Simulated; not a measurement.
# Vibrational spectrum of crystalline Sr

Sr in the cubic space group Im3̄m, a = 4.665 Å. Frequencies computed with PBEsol by density-functional perturbation theory on 4 × 4 × 4 wavevectors, at the computed lattice constants. The density of states beside it is slightly smoothed.

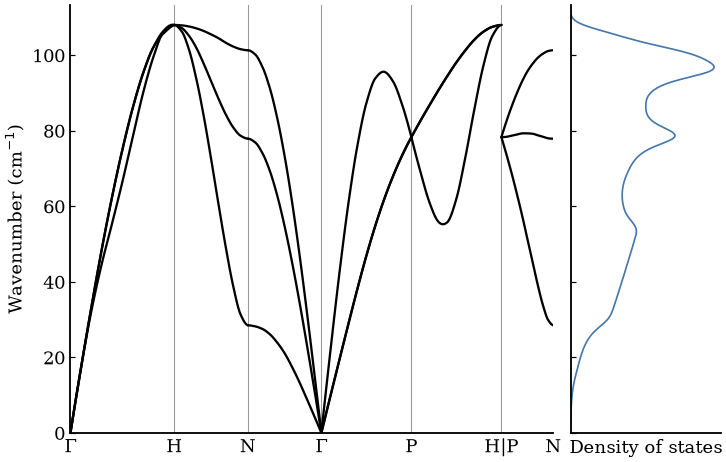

## Read from the plot

1. Which of the acoustic branches coincide along a line from Γ?
2. How many atoms does the primitive cell hold, judging by the number of branches?
3. What do the slopes of the acoustic branches at Γ tell?
4. What is the highest frequency on the path, in cm⁻¹ and in THz?

## Answers

1. Along Γ–P, for example, the two lowest branches coincide: they are the transverse acoustic pair, which reaches 78.3 cm⁻¹ at P.
2. One: there are 3 branches, three for each atom.
3. Next to Γ, towards H, the slopes of the three acoustic branches are 2.4, 2.4 and 2.4 km/s; these are the speeds of sound in that direction.
4. 108 cm⁻¹, which is 3.24 THz.

This is not the usual form of Sr, which has the space group Fm3̄m.

Cost of the run (DFPT phonons, PBEsol, Sr, 1 atom, k-mesh 12×12×12, cutoff 420 eV, q-mesh 4×4×4): 64 s of wall time on 4 threads of Arm Neoverse V2, shared host.
